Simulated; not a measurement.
# Two ways to exchange couplings in KCoF₃

KCoF₃, cubic, space group Pm3̄m (No. 221), with a = 4.071 Å. Both sets of couplings belong to the same antiferromagnetic state, calculated with the PBEsol+U functional (a plane-wave cutoff of 420 eV and 4 × 8 × 8 k-points for the magnetic cell of 10 atoms), with U = 2.1 eV on Co d. One comes from small turns of the moments, whose directions were held while everything else could respond; the other from the magnetic force theorem: the moments turn rigidly by small angles and nothing else responds. Energies follow E = −Σ J(ij) e(i)·e(j) with each pair counted twice, so J > 0 favours parallel moments.

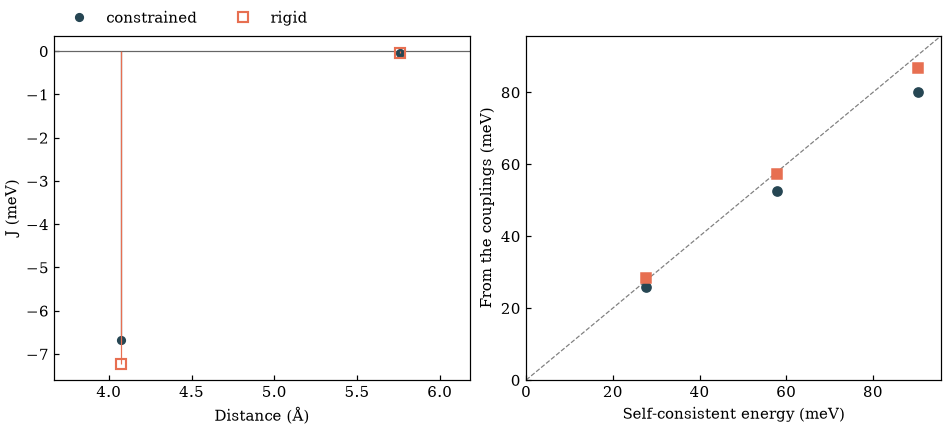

At 4.07 Å, where coupling is strongest, J is −6.68 meV with constrained and −7.24 meV with rigid moments. The second plot sets the energies of three other collinear orders, as the couplings predict them, against self-consistent runs (all per magnetic atom and from this state). The constrained set is off by 10.2 meV at most, the rigid one by 3.51 meV, and the rigid set is closer for every order, which can also be errors that cancel. Rigid moments are the cheaper approximation; they can miss the size of a coupling and at times its sign. The measured Néel temperature is about 117 K (PMC9892507).

Run times and hardware (PBEsol+U, spin-polarised, KCoF3, cutoff 420 eV), all on 4 threads of Arm Neoverse N1, shared host:

| run | atoms | k-mesh | runs | wall time |
| --- | --- | --- | --- | --- |
| SCF | 5 | 8×8×8 | 1 | 94 s |
| SCF | 10 | 8×8×4 | 1 | 33 s |
| SCF | 10 | 8×4×8 | 1 | 54 s |
| SCF, exchange couplings and bands, from a saved state | 10 | 4×8×8 | 2 | 3.1 to 24 min each |

Each time is that of one step. Some steps read the files of earlier runs, which need not all be listed here.
